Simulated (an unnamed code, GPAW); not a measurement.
## CaI2 (model structure) sheet: optical absorption

A sheet has no bulk dielectric constant, so the results for CaI2 (model structure) are given per area. The structure is a model built here, which may or may not match a known phase. The cell is first relaxed with the unnamed code.

Main program and level: GPAW 26.7.0; DFT, PBE, plane-wave PAW (GPAW data sets), scalar-relativistic, RPA, optical limit.

## (1) Starting point

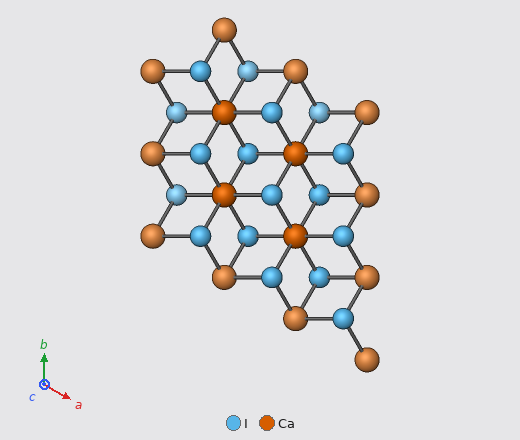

Start, viewed from above; iodine blue, calcium orange. 2×2×1 cells are drawn. Some periodic images of atoms are drawn too.

The cell holds 3 atoms: 2 I and 1 Ca. Cell: a = 4.451 Å, b = 4.451 Å, c = 31.197 Å, α = 90.0°, β = 90.0°, γ = 120.0°. All Mg replaced by Ca in a single layer of MgI2. Vacuum lies along c. The height across the vacuum is the one that the program set for its solve, not the one typed.

## (2) Relaxation

Spectra hang on bond lengths, so the cell is first brought to its minimum.

This step: DFT, PBE, plane-wave PAW, default files, scalar-relativistic, relaxation (unnamed code).

The input, input.yaml:

```yaml
crystal:
  lattice:
    - [4.4512410513, 2.9e-09, 0.0]
    - [-2.2256205282, 3.8548878274, 0.0]
    - [0.0, 0.0, 19.44]
  atoms:
    - { symbol: I, position: [0.0, 0.0, 0.59512901] }
    - { symbol: I, position: [0.6666666667, 0.3333333333, 0.40487099] }
    - { symbol: Ca, position: [0.3333333333, 0.6666666667, 0.5] }
  periodic: [true, true, false]
kpoints:
  mp_grid: { grid: [6, 6, 1] }
scf:
  occupations: { method: fermi_dirac, width: 0.05 }
hamiltonian:
  xc: pbe
output:
  forces: true
  stress: true
relax:
  f_tol: 0.02
  max_steps: 50
  cell: {}
```

Command:

```sh
> dft run input.yaml --threads 1 --pin off --max-ram 4096MiB --backend cpu --events-out ev --progress --plain --runs-dir out
```

Numbers of over 12 decimals in the logs are rounded to 6 here.

Log:

```text
Warning: crystal.periodic: the lattice vector that does not repeat stood 0.000° off the slab's normal, 19.440 Å along it as the deck builds it. The run solves the slab on a vector along the normal, 31.197 Å long, with every atom where it was (on the deck's vector they left 15.74 Å outside them, and the widest stretch free of ions among them is 1.85 Å). A fractional position that the run reports is one of the run's ce [...]
crystal.periodic: the lattice vector that does not repeat stood 0.000° off the slab's normal, 19.440 Å along it as the deck builds it. The run solves the slab on a vector along the normal, 31.197 Å long, with every atom where it was (on the deck's vector they left 15.74 Å outside them, and the widest stretch free of ions among them is 1.85 Å). A fractional position that the run reports is one of the run's cell, which [...]
Engine: dft, x86_64-unknown-linux-gnu
Pseudopotentials: kind: paw
Pseudopotential: I, paw, valence charge 17, recommended cutoff 420 eV (normal), I.paw
Pseudopotential: Ca, paw, valence charge 10, recommended cutoff 420 eV (normal), Ca.paw
Functional definition: PBE
  parameter kappa = 0.804
  parameter beta = 0.066725
  exchange = pbe_x(kappa = kappa, mu = beta*pi^2/3)
  correlation = pbe_c(beta = beta)
Crystal: 3 atoms, lattice volume = 535.314 Å³
Basis set: ecut = 420 eV, 10515 PW (Γ), exchange–correlation on 60×60×432 points (8 copies of the dense FFT grid, shifted against one another)
Bands: 27, of which v1, the nominal top of the filled ones, is band 22 counted from 1 (21 counted from 0)
Symmetry: 12 space group operations
Space group: P-3m1 (ITA 164), of the structure as read, at distance tolerance 8.1e-5 Å
k-points: 7 of 36
Non-local potential: I, projectors of the file, l = 0: 2, l = 1: 2, l = 2: 2, l = 3: 2
Non-local potential: Ca, projectors of the file, l = 0: 3, l = 1: 2, l = 2: 2
PAW form: soft (Blöchl's): semilocal exchange-correlation on the pseudo side does not see the compensation charge
PAW one-centre angular grid: I, 590 points (default); XC on 64 Gauss nodes
PAW one-centre angular grid: Ca, 110 points (default); XC on 64 Gauss nodes
Initial density: superposition of atomic densities (neutral atoms: chi_scale 0, normalization atom), corrected by the library's trained network
Initial wavefunctions: pseudopotential atomic-orbital guess
Functional: x = pbe(κ = 0.804, μ = 0.219515), c = pbe(β = 0.066725)
SCF iter   1: F=—  HF=-16847.598079 eV  |F-HF|=—  |Δ(HF+E_count)|=         —  Δρ=3.57e-4  dr2=1.33e-3  ethr=1.77e-3  ⟨swp⟩=19.6  Hψ=1786  notcnv=0
preconditioner: auto → Resta (q_TF=auto, 1.799 Å⁻¹)  ε∞=1.6  [insulator: Δε(μ)=3.696 eV  Ē_g=8.649 eV  σ=0.050 eV  W_gap=1.00  n_scr=58 (ndim 8)  ℏωp=6.4 eV  f_vac=0.758  D(μ)=0.00/eV (n_scr^D=0)  ε∞_Penn≈1.6  vacuum switching on, ρ_ref=5.4e-3 e/Å³]
SCF iter   2: F=—  HF=-16847.599167 eV  |F-HF|=—  |Δ(HF+E_count)|=   1.09e-3  Δρ=1.58e-4  dr2=1.32e-4  ethr=3.03e-6  ⟨swp⟩=3.7  Hψ=495  notcnv=0  defer=5
SCF iter   3: F=—  HF=-16847.599551 eV  |F-HF|=—  |Δ(HF+E_count)|=   3.83e-4  Δρ=6.68e-5  dr2=2.49e-5  ethr=3.00e-7  ⟨swp⟩=3.1  Hψ=307  notcnv=0  defer=5
SCF iter   4: F=—  HF=-16847.599781 eV  |F-HF|=—  |Δ(HF+E_count)|=   2.30e-4  Δρ=1.42e-5  dr2=1.57e-6  ethr=5.66e-8  ⟨swp⟩=2.6  Hψ=252  notcnv=0  defer=5
SCF iter   5: F=—  HF=-16847.599782 eV  |F-HF|=—  |Δ(HF+E_count)|=   1.54e-6  Δρ=5.30e-6  dr2=6.11e-7  ethr=3.57e-9  ⟨swp⟩=3.1  Hψ=368  notcnv=0  defer=5
SCF iter   6: F=-16847.599782 eV  HF=-16847.599782 eV  |F-HF|=3.84e-8  |Δ(HF+E_count)|=   2.92e-8  Δρ=1.29e-6  dr2=2.51e-8  ethr=2.27e-10  ⟨swp⟩=5.0  Hψ=810  notcnv=0
SCF 1 converged in 6 iterations: F = -16847.599782 eV  dr2 = 2.51e-8
  greatest PAW one-centre occupation: 0.999 electrons in one spin orbital (limit 2), on the I atom at site 1 (counted from 0), in its partial waves of l = 2
relax step   1: F+E_penalty+E_count = -16847.59978213 eV  Δ(F+E_penalty+E_count) = +0.000e0 eV  max|allowed force component| = 1.531e-1 eV/Å  Δτ_max = 0.0000 Å  P = +0.196 N/m  Ω = 535.314 Å³  fix = [c, alpha, beta]  reactions: c +0.000 N/m  (6 SCF iters, dr2 threshold 1.00e-7 eV, accepted)
Crystal: 3 atoms, lattice volume = 543.710 Å³
Basis set: ecut = 420 eV, 10671 PW (Γ), exchange–correlation on 60×60×432 points (8 copies of the dense FFT grid, shifted against one another)
Initial density: handed on by an earlier stage of this run
Initial wavefunctions: those handed on with the density
iter 1 solved again at ethr=2.10e-5 eV; its pass at ethr=3.10e-3 eV (dr2=9.24e-3 eV) is discarded
SCF iter   1: F=—  HF=-16847.613846 eV  |F-HF|=—  |Δ(HF+E_count)|=         —  Δρ=1.02e-3  dr2=8.65e-3  ethr=2.10e-5  ⟨swp⟩=3.4  Hψ=1411  notcnv=0
preconditioner: auto → Resta (q_TF=auto, 1.794 Å⁻¹)  ε∞=1.5  [insulator: Δε(μ)=3.800 eV  Ē_g=8.692 eV  σ=0.050 eV  W_gap=1.00  n_scr=58 (ndim 8)  ℏωp=6.4 eV  f_vac=0.763  D(μ)=0.00/eV (n_scr^D=0)  ε∞_Penn≈1.5  vacuum switching on, ρ_ref=5.5e-3 e/Å³]
SCF iter   2: F=—  HF=-16847.612302 eV  |F-HF|=—  |Δ(HF+E_count)|=   1.54e-3  Δρ=4.62e-4  dr2=1.22e-3  ethr=1.96e-5  ⟨swp⟩=3.3  Hψ=399  notcnv=0
SCF iter   3: F=—  HF=-16847.612121 eV  |F-HF|=—  |Δ(HF+E_count)|=   1.80e-4  Δρ=2.60e-4  dr2=2.51e-4  ethr=2.78e-6  ⟨swp⟩=3.3  Hψ=328  notcnv=0
SCF iter   4: F=—  HF=-16847.612283 eV  |F-HF|=—  |Δ(HF+E_count)|=   1.62e-4  Δρ=1.07e-4  dr2=4.99e-5  ethr=5.70e-7  ⟨swp⟩=2.0  Hψ=215  notcnv=0
SCF iter   5: F=—  HF=-16847.612284 eV  |F-HF|=—  |Δ(HF+E_count)|=   3.95e-7  Δρ=2.17e-5  dr2=1.99e-6  ethr=1.13e-7  ⟨swp⟩=2.0  Hψ=242  notcnv=0
SCF iter   6: F=-16847.612284 eV  HF=-16847.612284 eV  |F-HF|=2.25e-8  |Δ(HF+E_count)|=   2.95e-7  Δρ=2.42e-6  dr2=4.13e-8  ethr=6.82e-10  ⟨swp⟩=6.7  Hψ=800  notcnv=0
SCF 2 converged in 6 iterations: F = -16847.612284 eV  dr2 = 4.13e-8
relax step   2: F+E_penalty+E_count = -16847.61228412 eV  Δ(F+E_penalty+E_count) = -1.250e-2 eV  max|allowed force component| = 4.012e-2 eV/Å  Δτ_max = 0.0707 Å  P = +0.365 N/m  Ω = 543.710 Å³  energy of the carried Pulay correction = -1.420e-4 eV  fix = [c, alpha, beta]  reactions: c +0.000 N/m  (6 SCF iters, dr2 threshold 3.00e-7 eV, accepted)
Crystal: 3 atoms, lattice volume = 548.078 Å³
Basis set: ecut = 420 eV, 10731 PW (Γ), exchange–correlation on 60×60×432 points (8 copies of the dense FFT grid, shifted against one another)
iter 1 solved again at ethr=4.14e-7 eV; its pass at ethr=3.10e-3 eV (dr2=1.82e-4 eV) is discarded
SCF iter   1: F=—  HF=-16847.614423 eV  |F-HF|=—  |Δ(HF+E_count)|=         —  Δρ=1.06e-4  dr2=2.20e-4  ethr=4.14e-7  ⟨swp⟩=5.4  Hψ=1496  notcnv=0
preconditioner: auto → Resta (q_TF=auto, 1.792 Å⁻¹)  ε∞=1.5  [insulator: Δε(μ)=3.883 eV  Ē_g=8.729 eV  σ=0.050 eV  W_gap=1.00  n_scr=58 (ndim 8)  ℏωp=6.3 eV  f_vac=0.764  D(μ)=0.00/eV (n_scr^D=0)  ε∞_Penn≈1.5  vacuum switching on, ρ_ref=5.5e-3 e/Å³]
SCF iter   2: F=—  HF=-16847.614385 eV  |F-HF|=—  |Δ(HF+E_count)|=   3.81e-5  Δρ=6.06e-5  dr2=3.72e-5  ethr=4.14e-7  ⟨swp⟩=3.3  Hψ=336  notcnv=0
SCF iter   3: F=—  HF=-16847.614530 eV  |F-HF|=—  |Δ(HF+E_count)|=   1.45e-4  Δρ=3.00e-5  dr2=6.64e-6  ethr=8.45e-8  ⟨swp⟩=3.4  Hψ=356  notcnv=0
SCF iter   4: F=—  HF=-16847.614531 eV  |F-HF|=—  |Δ(HF+E_count)|=   1.39e-6  Δρ=9.24e-6  dr2=6.43e-7  ethr=1.51e-8  ⟨swp⟩=2.0  Hψ=235  notcnv=0
SCF iter   5: F=-16847.614531 eV  HF=-16847.614531 eV  |F-HF|=3.26e-8  |Δ(HF+E_count)|=   2.07e-7  Δρ=1.72e-6  dr2=1.75e-8  ethr=4.03e-10  ⟨swp⟩=6.6  Hψ=740  notcnv=0
SCF 3 converged in 5 iterations: F = -16847.614531 eV  dr2 = 1.75e-8
relax step   3: F+E_penalty+E_count = -16847.61453127 eV  Δ(F+E_penalty+E_count) = -2.247e-3 eV  max|allowed force component| = 2.795e-2 eV/Å  Δτ_max = 0.0051 Å  P = +0.246 N/m  Ω = 548.078 Å³  energy of the carried Pulay correction = -2.149e-4 eV  fix = [c, alpha, beta]  reactions: c +0.000 N/m  (5 SCF iters, dr2 threshold 1.77e-7 eV, accepted)
[...]
relax step   4: F+E_penalty+E_count = -16847.61637302 eV  Δ(F+E_penalty+E_count) = -1.842e-3 eV  max|allowed force component| = 7.638e-4 eV/Å  Δτ_max = 0.0095 Å  P = +0.009 N/m  Ω = 557.054 Å³  energy of the carried Pulay correction = -3.631e-4 eV  fix = [c, alpha, beta]  reactions: c +0.000 N/m  (5 SCF iters, dr2 threshold 8.05e-8 eV, accepted)
Basis set: ecut = 420 eV, 10923 PW (Γ), exchange–correlation on 64×64×432 points (8 copies of the dense FFT grid, shifted against one another)
Initial wavefunctions: pseudopotential atomic-orbital guess (no wavefunctions were taken with the density)
iter 1 solved again at ethr=5.55e-6 eV; its pass at ethr=3.10e-3 eV (dr2=2.44e-3 eV) is discarded
SCF iter   1: F=—  HF=-16847.595122 eV  |F-HF|=—  |Δ(HF+E_count)|=         —  Δρ=2.73e-4  dr2=1.23e-5  ethr=5.55e-6  ⟨swp⟩=4.7  Hψ=2195  notcnv=0
eigensolver tolerance schedule: the retry pair's looser diagonalisation over-reported the residual by 196.96 of it (diagonalisation noise at 0.55 of the residual, at the tolerance the schedule requests for it); recorded, not acted on — ethr = c·dr2/N_el stays at c = 1.0e-1
preconditioner: auto → Resta (q_TF=auto, 1.787 Å⁻¹)  ε∞=1.5  [insulator: Δε(μ)=3.922 eV  Ē_g=8.673 eV  σ=0.050 eV  W_gap=1.00  n_scr=58 (ndim 8)  ℏωp=6.3 eV  f_vac=0.764  D(μ)=0.00/eV (n_scr^D=0)  ε∞_Penn≈1.5  vacuum switching on, ρ_ref=5.5e-3 e/Å³]
SCF iter   2: F=—  HF=-16847.609179 eV  |F-HF|=—  |Δ(HF+E_count)|=   1.41e-2  Δρ=1.37e-4  dr2=3.51e-6  ethr=2.80e-8  ⟨swp⟩=3.7  Hψ=369  notcnv=0
SCF iter   3: F=—  HF=-16847.614935 eV  |F-HF|=—  |Δ(HF+E_count)|=   5.76e-3  Δρ=5.57e-5  dr2=7.51e-7  ethr=7.99e-9  ⟨swp⟩=3.6  Hψ=330  notcnv=0
SCF iter   4: F=—  HF=-16847.616576 eV  |F-HF|=—  |Δ(HF+E_count)|=   1.64e-3  Δρ=1.12e-5  dr2=6.53e-8  ethr=1.71e-9  ⟨swp⟩=3.6  Hψ=335  notcnv=0
SCF iter   5: F=—  HF=-16847.616712 eV  |F-HF|=—  |Δ(HF+E_count)|=   1.36e-4  Δρ=8.49e-7  dr2=1.40e-9  ethr=1.48e-10  ⟨swp⟩=3.7  Hψ=367  notcnv=0
SCF iter   6: F=—  HF=-16847.616714 eV  |F-HF|=—  |Δ(HF+E_count)|=   2.40e-6  Δρ=1.76e-7  dr2=2.02e-10  ethr=3.18e-12  ⟨swp⟩=3.4  Hψ=395  notcnv=0
SCF iter   7: F=-16847.616714 eV  HF=-16847.616714 eV  |F-HF|=7.87e-9  |Δ(HF+E_count)|=   4.51e-8  Δρ=4.43e-8  dr2=1.46e-11  ethr=1.00e-12  ⟨swp⟩=7.1  Hψ=1136  notcnv=0
SCF 5 converged in 7 iterations: F = -16847.616714 eV  dr2 = 1.46e-11
relax step   5: F+E_penalty+E_count = -16847.61671407 eV  Δ(F+E_penalty+E_count) = -3.411e-4 eV  max|allowed force component| = 7.839e-4 eV/Å  Δτ_max = 0.0000 Å  P = +0.008 N/m  Ω = 557.054 Å³  fix = [c, alpha, beta]  reactions: c +0.000 N/m  stress off target by 7.55e-3 N/m on what of the cell is left free  SCF on the basis re-selected at this cell (its energy is not comparable with the rows above)  (7 SCF iters)
basis re-selected at this cell: Δ(F+E_penalty+E_count) = -3.411e-4 eV, ΔP = -0.001 N/m vs the last step (what re-selecting the basis moved, of the pressure what is left beyond the Pulay correction that the steps carried, after the strain that the cell walked since its last selection, with what the two solves' SCF thresholds leave and, on support functions, any second-order correction that the steps lacked; it is no measure of the basis error at this ecutwfc). The dense FFT grid was sized anew with the basis: this SCF ran on 32×32×216 points, the steps before it on 30×30×216, so part of this shift can come from that change (see relax.cell in the input reference). [rest of the remark cut]
SCF converged after 7 iterations
Free energy (F): -16847.616714 eV
Harris-Foulkes:  -16847.616714 eV  (|F-HF|=7.87e-9)
Internal energy: -16847.616714 eV  (E = F + TS)
E sigma→0 (E₀):  -16847.616714 eV
Fermi energy:    -4.783586 eV
--- Per-component energies (eV) ---
  E_band       = -1416.824331
  E_kinetic    = 654.352737
  E_local      = -63049.554508  (includes V_loc(G=0)·N_el)
  E_nonlocal   = -117.195723
  E_hartree    = 31211.724477
  E_xc         = -393.167641
  E_vxc        = -428.057108  (∫ρ·V_xc dr)
  E_paw        = -10492.060513  (= ΣΔE_a)
  E_vpaw       = -899.818457  (= ΣTr[D̂ρ^β])
  E_aug_tail   = -0.000020  (compensation charges beyond the density's cutoff)
  E_ewald      = 25338.284477
  E_smearing   = -0.000000  (= −TS)
  E_closure    = 0.000000  (closes the sum)
  Σ components = -16847.616714   (vs F -16847.616714, Δ=0.00e0)
--- Forces (eV/Å), atoms counted from 1 ---
  atom   1  I     -0.00000000     0.00000000     0.00078390
  atom   2  I      0.00000000    -0.00000000    -0.00078390
  atom   3  Ca     0.00000000     0.00000000     0.00000000
  max |Σ_I F_I| component: 2.89e-19 eV/Å
--- 2D stress c σ (N/m, compression-positive) ---
        0.007547      -0.000000       0.000000
        0.000000       0.007547       0.000000
        0.000000       0.000000       0.000000
  P = ½ c Tr σ = 0.0075 N/m
--- Relaxed structure (4 steps of the walk, 4 accepted, 1 SCFs on fresh bases) ---
  F+E_penalty+E_count = -16847.61671407 eV   max|allowed force component| = 7.839e-4 eV/Å   (the final SCF, on the basis selected at the relaxed cell)
  cell:  # Å, volume = 557.0541 Å³
    - [4.540727, 2.9809904452567948e-9, 0]
    - [-2.270363, 3.932385, 0]
    - [0, 0, 31.1972318176]
  atoms:
    - { symbol: I, position: [7.088623190947542e-19, 0, 0.368111] }
    - { symbol: I, position: [0.666667, 0.333333, 0.255021] }
    - { symbol: Ca, position: [0.333333, 0.666667, 0.311566] }
```

Elapsed: 19 s, on 1 thread of AMD EPYC 9R14 (Zen 4), shared host; peak memory 0.68 GiB.

With the open boundary the program solves in a cell lengthened to 31.2 Å along the normal; volumes below are of that cell.

Step by step:

| step | energy less that of the first step (eV) | largest force component (eV/Å) | volume (Å³) |
| --- | --- | --- | --- |
| 1 | 0.0000 | 0.1531 | 535.31 |
| 2 | -0.0125 | 0.0401 | 543.71 |
| 3 | -0.0147 | 0.0279 | 548.08 |
| 4 | -0.0166 | 0.0008 | 557.05 |
| 5* | -0.0169 | 0.0008 | 557.05 |

Relaxation steps marked * repeat the geometry before them on a plane-wave basis chosen anew for their cell, so energy and pressure can jump there.

The run keeps the 12 symmetry operations that it works with, so distortions that break them were not tested.

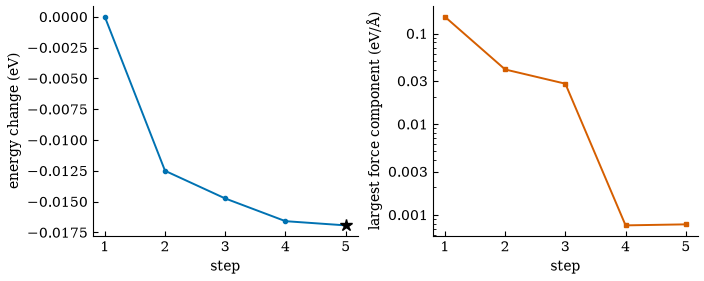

Energy and largest force along the relaxation. Stars mark steps on a basis chosen anew.

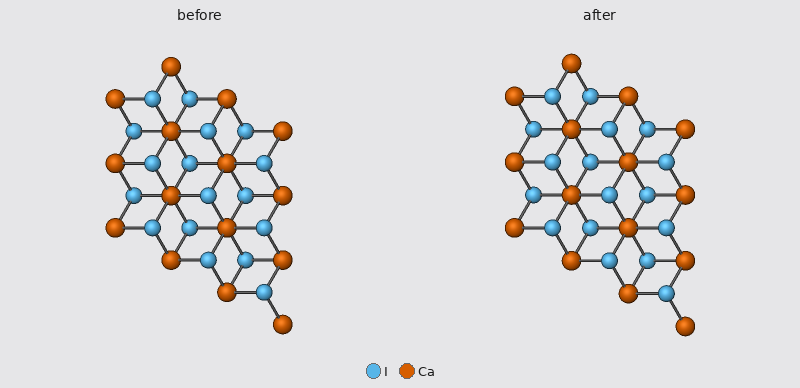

The structure before and after the relaxation, drawn at the same scale.

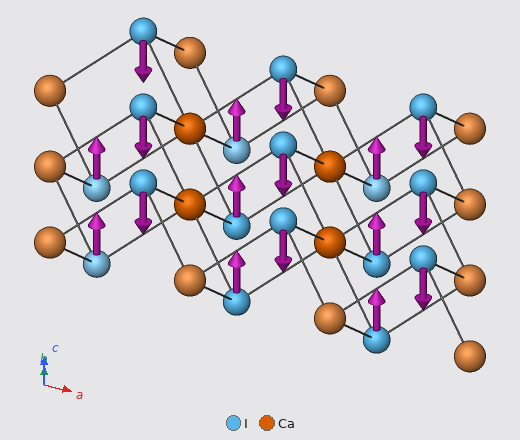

Displacements in the relaxation, exaggerated, measured against the changing cell; the longest in the cell stands for 0.09 Å. 2×2×1 cells are drawn. Some periodic images of atoms are drawn too.

| cell as run | before | after | change |
| --- | --- | --- | --- |
| a (Å) | 4.451 | 4.541 | +2.0 % |
| b (Å) | 4.451 | 4.541 | +2.0 % |

The atoms that moved most (Å, along periodic axes as changes of fractional coordinates times the final cell, across vacuum about the mean position):

| atom | dx | dy | dz | length |
| --- | --- | --- | --- | --- |
| I2 | 0.000 | 0.000 | 0.085 | 0.085 |
| I1 | 0.000 | 0.000 | -0.085 | 0.085 |

Final coordinates:

```cif
data_structure
_symmetry_space_group_name_H-M 'P 1'
_symmetry_Int_Tables_number 1
_cell_length_a 4.5407
_cell_length_b 4.5407
_cell_length_c 31.1972
_cell_angle_alpha 90.000
_cell_angle_beta 90.000
_cell_angle_gamma 120.000
_cell_volume 557.05
loop_
_atom_site_label
_atom_site_type_symbol
_atom_site_fract_x
_atom_site_fract_y
_atom_site_fract_z
_atom_site_occupancy
I1 I 0.00000 0.00000 0.36811 1
I2 I 0.66667 0.33333 0.25502 1
Ca3 Ca 0.33333 0.66667 0.31157 1
```

The relaxation ends with a largest force component of 7.8e-4 eV/Å.

(Continued in part 2 of 2.)

[Machine, clock and banner lines and Python warnings are left out of the logs.]

[Logs are printed without paths, hosts, clocks, repeated set-up lines and the standing remarks that a program may print on its own settings, such as how far it seeks lower states.]

[Hosts, paths, dates, database ids (printed as entryN), source tags and the programs' standing remarks are cut or masked in the printed files.]
